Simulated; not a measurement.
# BaH₂: crystal structure

BaH₂ in the orthorhombic space group Pnma; a = 6.643 Å, b = 4.112 Å and c = 7.708 Å. This is the relaxed structure, by PBEsol.

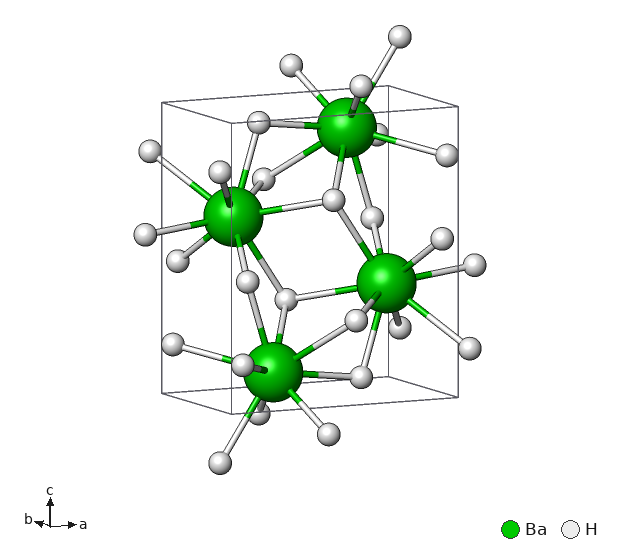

Thin lines mark the conventional cell. Atoms beyond the cell are drawn where they complete the neighbours of those inside.

Each Ba has nine H neighbours, 2.55–2.94 Å away, at the corners of a distorted tricapped trigonal prism. Taken together, the bonds run through the whole crystal in three dimensions.

The conventional cell holds 4 formula units in 210.6 Å³, which makes a density of 4.40 g/cm³.

The run (cell relaxation, PBEsol, BaH2, 12 atoms, k-mesh 4×7×4, cutoff 420 eV) took 38 s on 2 threads of Arm Neoverse V2, shared host.
